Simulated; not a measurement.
## The vacancy V_O in SrO (Fm-3m) at charge −1

One charge state (−1) of a vacancy in SrO (Fm-3m), run in a cell of 54 host atoms with 1 O taken out.

Method: plane-wave PAW DFT, r2SCAN; relaxation and single points of a defect supercell at fixed charge in a uniform background.

### Step 1. Starting point

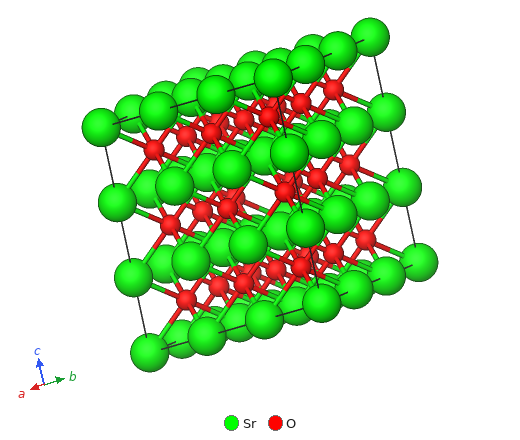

Start, viewed slightly off an axis; strontium green, oxygen red. Bonds to atoms that aren't drawn are left out. Some periodic images of atoms are drawn too.

The cell holds 53 atoms: 27 Sr and 26 O. Its edges and angles: a = 10.618 Å, b = 10.618 Å, c = 10.618 Å, α = 60.0°, β = 60.0°, γ = 60.0°. It derives from SrO (space group Fm-3m). Nearest the centre at fractional (0.667, 0.667, 0.333): Sr27 at 2.50 Å, Sr31 at 2.50 Å, Sr43 at 2.50 Å, Sr33 at 2.50 Å, Sr49 at 2.50 Å, Sr45 at 2.50 Å, O36 at 3.54 Å, O48 at 3.54 Å. The cell carries charge −1.

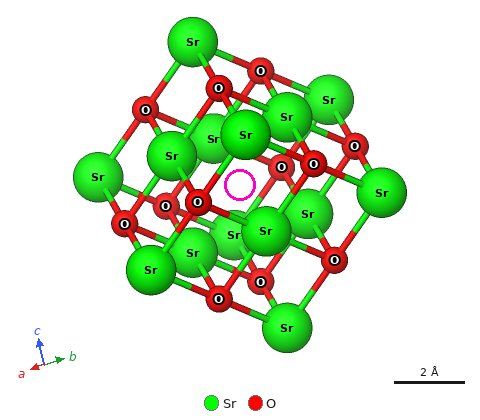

The atoms within 5 Å of the centre. A ring marks the centre wherever it is empty.

As a file:

```xyz
53
Lattice="0.0000 7.5082 7.5082 7.5082 0.0000 7.5082 7.5082 7.5082 0.0000" Properties=species:S:1:pos:R:3 pbc="T T T"
Sr    2.5027    2.5027    2.5027
O     0.0000    0.0000    0.0000
Sr    5.0055    5.0055    2.5027
O     2.5027    2.5027    0.0000
Sr    7.5082    7.5082    2.5027
O     5.0055    5.0055    0.0000
Sr    5.0055    2.5027    5.0055
O     2.5027    0.0000    2.5027
Sr    7.5082    5.0055    5.0055
O     5.0055    2.5027    2.5027
Sr   10.0109    7.5082    5.0055
O     7.5082    5.0055    2.5027
Sr    7.5082    2.5027    7.5082
O     5.0055    0.0000    5.0055
Sr   10.0109    5.0055    7.5082
O     7.5082    2.5027    5.0055
Sr   12.5137    7.5082    7.5082
O    10.0109    5.0055    5.0055
Sr    2.5027    5.0055    5.0055
O     0.0000    2.5027    2.5027
Sr    5.0055    7.5082    5.0055
O     2.5027    5.0055    2.5027
Sr    7.5082   10.0109    5.0055
O     5.0055    7.5082    2.5027
Sr    5.0055    5.0055    7.5082
O     2.5027    2.5027    5.0055
Sr    7.5082    7.5082    7.5082
O     5.0055    5.0055    5.0055
Sr   10.0109   10.0109    7.5082
O     7.5082    7.5082    5.0055
Sr    7.5082    5.0055   10.0109
O     5.0055    2.5027    7.5082
Sr   10.0109    7.5082   10.0109
O     7.5082    5.0055    7.5082
Sr   12.5137   10.0109   10.0109
O    10.0109    7.5082    7.5082
Sr    2.5027    7.5082    7.5082
O     0.0000    5.0055    5.0055
Sr    5.0055   10.0109    7.5082
O     2.5027    7.5082    5.0055
Sr    7.5082   12.5137    7.5082
O     5.0055   10.0109    5.0055
Sr    5.0055    7.5082   10.0109
O     2.5027    5.0055    7.5082
Sr    7.5082   10.0109   10.0109
O     5.0055    7.5082    7.5082
Sr   10.0109   12.5137   10.0109
O     7.5082   10.0109    7.5082
Sr    7.5082    7.5082   12.5137
O     5.0055    5.0055   10.0109
Sr   10.0109   10.0109   12.5137
Sr   12.5137   12.5137   12.5137
O    10.0109   10.0109   10.0109
```

Screening for the image-charge correction: ε∞ = 3.86, ε0 = 21.43, computed on the host (DFPT, PBEsol, on the r2SCAN cell), and a cell off the functional's own equilibrium shifts the ionic part.

The relaxed host is scaled by −3.0 % along all axes; the dielectric constants are those of the unstrained host.

The cell's shortest repeat is 10.6 Å.

The total moment is held at 1 μB.

### Step 2. Geometry, r2SCAN

Each atom starts 0.05 Å or so off its site in a random direction: a symmetric start keeps its symmetry, and would miss off-centre moves and Jahn–Teller distortions. Forces are taken at one point at (¼, ¼, ¼). The cell holds 1 electron more than the neutral one, with a uniform background that keeps it neutral on the whole. The electron count is odd, so at least one spin is unpaired; this run locks the moment at 1 μB.

The input, qm1_M1.relax/input.yaml:

```yaml
crystal:
  lattice:
    - [0.0, 2.5027319, 2.5027319]
    - [2.5027319, 0.0, 2.5027319]
    - [2.5027319, 2.5027319, 0.0]
  atoms:
    - { symbol: Sr, position: [0.5, 0.5, 0.5] }
    - { symbol: O, position: [0.0, 0.0, 0.0] }
  supercell: [3, 3, 3]
  defects: [{ vacancy: 51 }]
total_charge: -1
basis:
  ecutwfc: 500
  xc_grid: 2
hamiltonian:
  xc: r2scan
  pseudopotentials: { kind: paw, paw: { folder: soft_1 } }
kpoints:
  mp_grid: { grid: [1, 1, 1], shift: [0.25, 0.25, 0.25] }
magnetization:
  spin_polarized: true
  initial_magnetization: 1
  spin_locking: { lock_magnetization: hard }
scf:
  occupations: { method: fixed }
  max_iter: 60
output:
  forces: true
  charged_corrections: { epsilon: 3.86, static_epsilon: 21.43 }
relax:
  f_tol: 0.02
  max_steps: 80
  random_displacement: { amplitude: 0.05, seed: 1545 }
checkpoint:
  write: "../qm1_M1.relax.run"
  compress: false
  write_wavefunctions: true
  write_every: 100000
```

Run with:

```bash
$ dft run input.yaml --threads 4 --pin off --max-ram 15073MiB --backend cpu --events-out ev --progress --plain --runs-dir out
```

Numbers of over 12 decimals in the logs are rounded to 6 here.

The program printed:

```text
[... repeated set-up lines and file paths are left out, and long positions are rounded to six places ...]
Warning: This run holds its total moment fixed (magnetization.spin_locking.lock_magnetization: hard) and mixes its density by anderson or broyden (scf.mixing.algorithm, typed or taken by auto). [...]
Engine: dft, aarch64-unknown-linux-gnu
Pseudopotentials: kind: paw
Pseudopotential: Sr, paw, valence charge 10, recommended cutoff 500 eV (meta_gga), soft_1/Sr.paw
Pseudopotential: O, paw, valence charge 6, recommended cutoff 500 eV (meta_gga), soft_1/O.paw
Functional definition: r2SCAN
  parameter k0 = 0.174
  parameter k1 = 0.065
  parameter a1 = 4.9479
  exchange = r2scan_x(k0 = k0, k1 = k1, a1 = a1)
  correlation = r2scan_c
Crystal: 53 atoms, lattice volume = 846.519 Å³
Basis set: ecut = 500 eV, 21595 PW (Γ), exchange–correlation on 160×160×160 points (8 copies of the dense FFT grid, shifted against one another)
Bands: 267, of which v1, the nominal top of the filled ones, is band 214 counted from 1 (213 counted from 0)
Symmetry: 1 space group operations
k-points: 1
Non-local potential: Sr, projectors of the file, l = 0: 3, l = 1: 2, l = 2: 2
Non-local potential: O, projectors of the file, l = 0: 2, l = 1: 2, l = 2: 1
PAW form: soft (Blöchl's): semilocal exchange-correlation on the pseudo side does not see the compensation charge
PAW frozen core: Sr, regenerated for the run's functional (the file was generated under x = pbe(κ = 0.804, μ = 0.219515), c = pbe(β = 0.066725))
PAW frozen core: O, regenerated for the run's functional (the file was generated under x = pbe(κ = 0.804, μ = 0.219515), c = pbe(β = 0.066725))
PAW one-centre angular grid: Sr, 302 points (default); XC on 160 Gauss nodes
PAW one-centre angular grid: O, 302 points (default); XC on 160 Gauss nodes
Initial density: superposition of atomic densities (chi_scale 0.1, normalization cell, long waves kept (reshape's long-wave potential 0.31 eV rms))
Starting moments: Σ|m| = 1 μB on 53 of 53 sites
Initial wavefunctions: pseudopotential atomic-orbital guess
Functional: x = r2scan, c = r2scan; τ floored in thin density (d = 2e-4 eV/Å³)
SCF iter   1: F=—  HF=-110842.446916 eV  |F-HF|=—  |Δ(HF+E_count)|=         —  Δρ=3.88e-2 (↑3.88e-2 ↓3.80e-2)  dr2=4.59e1  dr2_τ=5.17e-1  dr2_m=1.38e-2  M=1.000 μB ∫|m|=1.008 μB  β_m=1.20  ethr=3.10e-3  ⟨swp⟩=13.0  Hψ=2663  notcnv=0  defer=102
preconditioner: auto → Resta (q_TF=auto, 2.434 Å⁻¹)  ε∞=3.3  [insulator: Δε(μ)=0.045 eV  Ē_g=16.280 eV  n_scr=180 (ndim 8)  ℏωp=24.6 eV  f_vac=0.000  ε∞_Penn≈3.3]
spin=Collinear: Resta preconditioning applied to the charge; magnetization (m = ρ↑ − ρ↓) channel mixes plain (no charge-response kernel on spin).
SCF iter   2: F=—  HF=-110839.993379 eV  |F-HF|=—  |Δ(HF+E_count)|=    2.45e0  Δρ=1.62e-2 (↑1.62e-2 ↓1.62e-2)  dr2=1.05e1  dr2_τ=1.65e-1  dr2_m=1.08e-3  M=1.000 μB ∫|m|=1.087 μB  β_m=1.20  ethr=3.10e-3  ⟨swp⟩=5.5  Hψ=1658  notcnv=0  defer=105  κ⁻¹=1.0e0(r=1)
SCF iter   3: F=—  HF=-110840.508715 eV  |F-HF|=—  |Δ(HF+E_count)|=   5.15e-1  Δρ=9.91e-3 (↑9.91e-3 ↓9.88e-3)  dr2=4.29e0  dr2_τ=3.01e-2  dr2_m=6.31e-4  M=1.000 μB ∫|m|=1.141 μB  β_m=1.20  ethr=2.45e-3  ⟨swp⟩=5.5  Hψ=999  notcnv=0  defer=102  κ⁻¹=3.7e-2(r=2)
SCF iter   4: F=—  HF=-110841.677900 eV  |F-HF|=—  |Δ(HF+E_count)|=    1.17e0  Δρ=3.90e-3 (↑3.85e-3 ↓3.90e-3)  dr2=5.15e-1  dr2_τ=4.72e-3  dr2_m=5.83e-4  M=1.000 μB ∫|m|=1.196 μB  β_m=1.20  ethr=1.00e-3  ⟨swp⟩=7.0  Hψ=1078  notcnv=0  defer=101  κ⁻¹=8.4e-3(r=3)
SCF iter   5: F=—  HF=-110841.771262 eV  |F-HF|=—  |Δ(HF+E_count)|=   9.34e-2  Δρ=2.09e-3 (↑2.09e-3 ↓2.06e-3)  dr2=1.33e-1  dr2_τ=1.56e-3  dr2_m=2.88e-4  M=1.000 μB ∫|m|=1.215 μB  β_m=1.20  ethr=1.21e-4  ⟨swp⟩=4.0  Hψ=776  notcnv=0  defer=103  κ⁻¹=1.4e-3(r=4)
SCF iter   6: F=—  HF=-110841.796645 eV  |F-HF|=—  |Δ(HF+E_count)|=   2.54e-2  Δρ=7.81e-4 (↑7.80e-4 ↓7.81e-4)  dr2=1.93e-2  dr2_τ=2.55e-4  dr2_m=3.38e-4  M=1.000 μB ∫|m|=1.188 μB  β_m=1.20  ethr=3.11e-5  ⟨swp⟩=5.0  Hψ=778  notcnv=0  defer=103  κ⁻¹=1.4e-4(r=5)
SCF iter   7: F=—  HF=-110841.802747 eV  |F-HF|=—  |Δ(HF+E_count)|=   6.10e-3  Δρ=4.55e-4 (↑4.55e-4 ↓4.23e-4)  dr2=8.31e-3  dr2_τ=5.32e-5  dr2_m=5.21e-5  M=1.000 μB ∫|m|=1.175 μB  β_m=1.20  ethr=4.51e-6  ⟨swp⟩=4.0  Hψ=776  notcnv=0  defer=103  κ⁻¹=9.1e-5(r=6)
SCF iter   8: F=—  HF=-110841.805716 eV  |F-HF|=—  |Δ(HF+E_count)|=   2.97e-3  Δρ=2.27e-4 (↑2.11e-4 ↓2.27e-4)  dr2=2.21e-3  dr2_τ=1.32e-5  dr2_m=2.57e-5  M=1.000 μB ∫|m|=1.166 μB  β_m=1.20  ethr=1.95e-6  ⟨swp⟩=3.5  Hψ=861  notcnv=0  defer=103  κ⁻¹=3.4e-5(r=7)
SCF iter   9: F=—  HF=-110841.806076 eV  |F-HF|=—  |Δ(HF+E_count)|=   3.60e-4  Δρ=8.79e-5 (↑8.10e-5 ↓8.79e-5)  dr2=2.25e-4  dr2_τ=3.61e-6  dr2_m=1.10e-5  M=1.000 μB ∫|m|=1.162 μB  β_m=1.20  ethr=5.19e-7  ⟨swp⟩=4.0  Hψ=772  notcnv=0  defer=103  κ⁻¹=8.2e-6(r=8)
SCF iter  10: F=—  HF=-110841.806176 eV  |F-HF|=—  |Δ(HF+E_count)|=   9.94e-5  Δρ=6.48e-5 (↑6.48e-5 ↓5.19e-5)  dr2=9.99e-5  dr2_τ=1.06e-6  dr2_m=4.72e-6  M=1.000 μB ∫|m|=1.162 μB  β_m=1.20  ethr=5.28e-8  ⟨swp⟩=3.5  Hψ=872  notcnv=0  defer=103  κ⁻¹=1.2e-5(r=8)
SCF iter  11: F=—  HF=-110841.806196 eV  |F-HF|=—  |Δ(HF+E_count)|=   2.06e-5  Δρ=4.49e-5 (↑4.49e-5 ↓3.43e-5)  dr2=5.25e-5  dr2_τ=4.08e-7  dr2_m=1.04e-6  M=1.000 μB ∫|m|=1.163 μB  β_m=1.20  ethr=2.34e-8  ⟨swp⟩=3.5  Hψ=844  notcnv=0  defer=103  κ⁻¹=2.9e-6(r=8)
SCF iter  12: F=—  HF=-110841.806201 eV  |F-HF|=—  |Δ(HF+E_count)|=   4.41e-6  Δρ=2.43e-5 (↑2.43e-5 ↓2.22e-5)  dr2=1.67e-5  dr2_τ=1.50e-7  dr2_m=2.47e-7  M=1.000 μB ∫|m|=1.163 μB  β_m=1.20  ethr=1.23e-8  ⟨swp⟩=3.5  Hψ=820  notcnv=0  defer=103  κ⁻¹=1.3e-5(r=8)
SCF iter  13: F=—  HF=-110841.806202 eV  |F-HF|=—  |Δ(HF+E_count)|=   1.05e-6  Δρ=9.65e-6 (↑9.21e-6 ↓9.65e-6)  dr2=2.29e-6  dr2_τ=3.29e-8  dr2_m=1.09e-7  M=1.000 μB ∫|m|=1.163 μB  β_m=1.20  ethr=2.34e-9  ⟨swp⟩=7.0  Hψ=1726  notcnv=0  κ⁻¹=1.6e-5(r=8)
SCF iter  14: F=-110841.806202 eV  HF=-110841.806202 eV  |F-HF|=1.65e-7  |Δ(HF+E_count)|=   2.96e-7  Δρ=5.50e-6 (↑5.50e-6 ↓5.30e-6)  dr2=8.03e-7  dr2_τ=1.02e-8  dr2_m=3.48e-8  M=1.000 μB ∫|m|=1.162 μB  ethr=5.35e-10  ⟨swp⟩=6.0  Hψ=1134  notcnv=0
SCF 1 converged in 14 iterations: F = -110841.806202 eV  dr2 = 8.03e-7
  greatest PAW one-centre occupation: 0.989 electrons in one spin orbital (limit 2), on the Sr atom at site 44 (counted from 0), in its partial waves of l = 0
relax step   1: F+E_penalty+E_count = -110841.80620199 eV  Δ(F+E_penalty+E_count) = +0.000e0 eV  max|allowed force component| = 9.027e-1 eV/Å  Δτ_max = 0.0000 Å  (14 SCF iters, dr2 threshold 1.00e-5 eV, accepted)
[...]
SCF iter   6: F=—  HF=-110842.462122 eV  |F-HF|=—  |Δ(HF+E_count)|=   2.04e-3  Δρ=8.94e-6 (↑8.94e-6 ↓8.43e-6)  dr2=2.54e-6  dr2_τ=2.19e-8  dr2_m=1.60e-8  M=1.000 μB ∫|m|=1.160 μB  β_m=1.20  ethr=2.16e-9  ⟨swp⟩=2.0  Hψ=758  notcnv=0  defer=96  κ⁻¹=1.5e-4(r=5)
SCF iter   7: F=—  HF=-110842.462122 eV  |F-HF|=—  |Δ(HF+E_count)|=   3.49e-7  Δρ=4.75e-6 (↑4.53e-6 ↓4.75e-6)  dr2=6.44e-7  dr2_τ=6.14e-9  dr2_m=2.18e-8  M=1.000 μB ∫|m|=1.160 μB  β_m=1.20  ethr=5.95e-10  ⟨swp⟩=2.0  Hψ=597  notcnv=0  defer=96  κ⁻¹=5.3e-5(r=6)
SCF iter   8: F=—  HF=-110842.462122 eV  |F-HF|=—  |Δ(HF+E_count)|=   3.14e-7  Δρ=2.02e-6 (↑2.01e-6 ↓2.02e-6)  dr2=1.17e-7  dr2_τ=1.51e-9  dr2_m=4.04e-9  M=1.000 μB ∫|m|=1.160 μB  β_m=1.20  ethr=1.51e-10  ⟨swp⟩=2.0  Hψ=785  notcnv=0  defer=96  κ⁻¹=1.3e-5(r=7)
SCF iter   9: F=—  HF=-110842.462122 eV  |F-HF|=—  |Δ(HF+E_count)|=   3.40e-8  Δρ=1.60e-6 (↑1.60e-6 ↓1.35e-6)  dr2=5.50e-8  dr2_τ=6.69e-10  dr2_m=2.63e-9  M=1.000 μB ∫|m|=1.160 μB  β_m=1.20  ethr=2.34e-11  ⟨swp⟩=5.0  Hψ=1480  notcnv=0  κ⁻¹=2.2e-6(r=8)
SCF iter  10: F=—  HF=-110842.462122 eV  |F-HF|=—  |Δ(HF+E_count)|=   2.47e-8  Δρ=7.39e-7 (↑7.39e-7 ↓6.71e-7)  dr2=1.34e-8  dr2_τ=1.89e-10  dr2_m=4.28e-10  M=1.000 μB ∫|m|=1.160 μB  β_m=1.20  ethr=1.29e-11  ⟨swp⟩=5.0  Hψ=1402  notcnv=0  κ⁻¹=1.6e-5(r=8)
SCF iter  11: F=-110842.462122 eV  HF=-110842.462122 eV  |F-HF|=3.06e-10  |Δ(HF+E_count)|=   2.53e-9  Δρ=4.21e-7 (↑4.21e-7 ↓3.57e-7)  dr2=4.83e-9  dr2_τ=5.37e-11  dr2_m=8.71e-11  M=1.000 μB ∫|m|=1.160 μB  ethr=3.13e-12  ⟨swp⟩=3.0  Hψ=1341  notcnv=0
SCF 5 converged in 11 iterations: F = -110842.462122 eV  dr2 = 4.83e-9
relax step   5: F+E_penalty+E_count = -110842.46212233 eV  Δ(F+E_penalty+E_count) = -1.865e-4 eV  max|allowed force component| = 1.514e-2 eV/Å  Δτ_max = 0.0068 Å  (11 SCF iters, accepted)
NSCF: frozen V_eff on 1 k-points
the band table was solved once a step of the walk had ended and its energy, with any forces and stress, was formed, with the checks that follow a solve (2754 applications of the Hamiltonian). They found nothing against the state; [...]
iter 1 solved again at ethr=1.17e-12 eV; its pass at ethr=3.10e-3 eV (dr2=4.99e-9 eV) is discarded
SCF iter   1: F=—  HF=-110842.462122 eV  |F-HF|=—  |Δ(HF+E_count)|=         —  Δρ=4.21e-7 (↑4.21e-7 ↓3.56e-7)  dr2=4.82e-9  dr2_τ=5.36e-11  dr2_m=8.75e-11  M=1.000 μB ∫|m|=1.160 μB  β_m=1.20  ethr=1.17e-12  ⟨swp⟩=2.0  Hψ=1917  notcnv=0
SCF iter   2: F=-110842.462122 eV  HF=-110842.462122 eV  |F-HF|=8.73e-11  |Δ(HF+E_count)|=  1.75e-10  Δρ=3.14e-7 (↑3.14e-7 ↓2.85e-7)  dr2=3.39e-9  dr2_τ=2.90e-11  dr2_m=1.36e-11  M=1.000 μB ∫|m|=1.160 μB  ethr=1.13e-12  ⟨swp⟩=2.0  Hψ=915  notcnv=0
SCF 6 converged in 2 iterations: F = -110842.462122 eV  dr2 = 3.39e-9
NSCF: frozen V_eff on 1 k-points
the band table was solved once a step of the walk had ended and its energy, with any forces and stress, was formed, with the checks that follow a solve (1886 applications of the Hamiltonian). They found nothing against the state; [...]
SCF converged after 2 iterations
Stability not checked: this state was not tested for a lower state beside it, because the mixer in use, unlike msr1, does not test its closes by its own steps (another_mixer; see scf.mixing.algorithm and scf.lower_state_search)
Magnetization: 1.0000 μB (214.0000 up, 213.0000 down)
Absolute magnetization: 1.1531 μB (∫|ρ↑−ρ↓|, with the PAW one-centre terms)
Spin contamination: 0.0005 ħ² per cell (⟨S²⟩ above its minimum at these occupations)
Per-site moments (μB) at R_I (Å): [(0.00960141, 1.028789), (-0.00103903, 1.017045), (0.00948174, 1.028283), [... 50 left out ...]
Free energy (F): -110842.462122 eV
Harris-Foulkes:  -110842.462122 eV  (|F-HF|=8.73e-11)
Internal energy: -110842.462122 eV  (E = F + TS)
E sigma→0 (E₀):  -110842.462122 eV
Fermi energy:    12.637533 (↑ 12.637533, ↓ 11.888070) eV
--- Per-component energies (eV) ---
  E_band       = -1454.950357
  E_kinetic    = 10900.247176
  E_local      = -22937.455614  (includes V_loc(G=0)·N_el)
  E_nonlocal   = 7640.467399
  E_hartree    = 6131.348008
  E_xc         = -6395.089234
  E_vxc        = -7394.190306  (∫ρ·V_xc dr)
  E_paw        = -77505.719413  (= ΣΔE_a)
  E_vpaw       = -2344.981890  (= ΣTr[D̂ρ^β])
  E_aug_tail   = 0.006681  (compensation charges beyond the density's cutoff)
  E_vtau       = 418.260139  (kinetic-family band-sum trace: ∫τ·v_τ [+ j·A + Jᵃ·Aᵃ] dr)
  E_ewald      = -28671.493678
  E_core_change = -4.773447  (= ΣΔE_core)
  E_smearing   = -0.000000  (= −TS)
  E_closure    = -0.000000  (closes the sum)
  E_deformation_potential = -20.242910  (in the stress; not in F)
  Σ components = -110842.462122   (vs F -110842.462122, Δ=0.00e0)
--- Forces (eV/Å), atoms counted from 1 ---
  atom   1  Sr    -0.00040776    -0.00409521     0.00747724
  atom   2  O      0.00069624     0.00100041    -0.00345659
  [... 24 atoms left out ...]
  atom  27  Sr    -0.00265147    -0.00208881    -0.00241855
  [... 3 atoms left out ...]
  atom  31  Sr    -0.00647235     0.00128074     0.00165370
  [... 1 atom left out ...]
  atom  33  Sr     0.00006851     0.00199098    -0.00608559
  [... 2 atoms left out ...]
  atom  36  O      0.01138123     0.00572811     0.00141478
  [... 3 atoms left out ...]
  atom  40  O      0.00109316    -0.00873160     0.00048339
  [... 2 atoms left out ...]
  atom  43  Sr     0.00289354    -0.01077860    -0.00780956
  [... 1 atom left out ...]
  atom  45  Sr    -0.00256311    -0.00202145    -0.00850115
  [... 2 atoms left out ...]
  atom  48  O     -0.00600586     0.00289939    -0.00469252
  atom  49  Sr    -0.00126294    -0.00531654     0.00357839
  [... 3 atoms left out ...]
  atom  53  O      0.00323415    -0.00146660    -0.00846364
  max |Σ_I F_I| component: 5.83e-4 eV/Å
--- Charged-cell corrections in eV (Makov–Payne, q = -1.000 e, ε = 21.430) ---
  F (periodic)     = -110842.462122  (uncorrected; the corrections below are reported, never added to it)
  E_corr1          = +0.102579  (monopole, q²α_M/2εL)
  F Makov-Payne    = -110842.359543  (F + E_corr1; no measured alignment; for a localised charge, not one spread in a band: unchecked)
  no potential alignment in this run, which stands beside a crystal: run the host's input off dft write-host-input, and read the two finished runs by dft place-levels (neither reads a slab, a wire or a sheet, whose cell leaves a vacuum)
--- Band table (eV) ---
  k-point 0 ↑: bands = ["-24.5995", "-24.5158", "-24.4942", "-24.4786", [... 259 left out ...] "17.1033", "17.1727", "17.1931", "17.1965"]
  k-point 0 ↓: bands = ["-24.5878", "-24.5044", "-24.4823", "-24.4673", [... 259 left out ...] "17.1238", "17.2049", "17.2235", "17.2276"]
--- Relaxed structure (5 steps of the walk, 5 accepted, 0 SCFs on fresh bases) ---
  F+E_penalty+E_count = -110842.46212233 eV   max|allowed force component| = 1.514e-2 eV/Å
  atoms:
    - { symbol: Sr, position: [0.166493, 0.166721, 0.166961] }
    - { symbol: O, position: [0.001098, 0.000118, -0.001048] }
    [... 24 atoms left out ...]
    - { symbol: Sr, position: [0.497027, 0.497272, 0.502500] }
    [... 3 atoms left out ...]
    - { symbol: Sr, position: [0.497243, 0.836446, 0.162899] }
    [... 1 atom left out ...]
    - { symbol: Sr, position: [0.497636, 0.836138, 0.503028] }
    [... 2 atoms left out ...]
    - { symbol: O, position: [0.333579, 0.666528, 0.666390] }
    [... 3 atoms left out ...]
    - { symbol: O, position: [0.667079, -0.000214, 0.334068] }
    [... 2 atoms left out ...]
    - { symbol: Sr, position: [0.836418, 0.496487, 0.164099] }
    [... 1 atom left out ...]
    - { symbol: Sr, position: [0.837480, 0.496964, 0.502747] }
    [... 2 atoms left out ...]
    - { symbol: O, position: [0.666567, 0.333237, 0.667128] }
    - { symbol: Sr, position: [0.836193, 0.836644, 0.164016] }
    [... 3 atoms left out ...]
    - { symbol: O, position: [0.667619, 0.666795, 0.666634] }
```

Elapsed: 3.5 min, on 4 threads of Arm Neoverse V2, shared host; peak memory 3.5 GiB.

(Part 1 of 2 ends here.)

[Logs are printed without paths, hosts, clocks, repeated set-up lines and the standing remarks that a program may print on its own settings, such as how far it seeks lower states.]

[Hosts, paths, dates, database ids (printed as entryN), source tags and the programs' standing remarks are cut or masked in the printed files.]

[A defect's name tells the site on which it was built; relaxed atoms can leave that site.]

[For some hosts the program warned that the k-mesh of the response run may be too coarse for force constants and the static dielectric constant; such warnings are not shown here.]
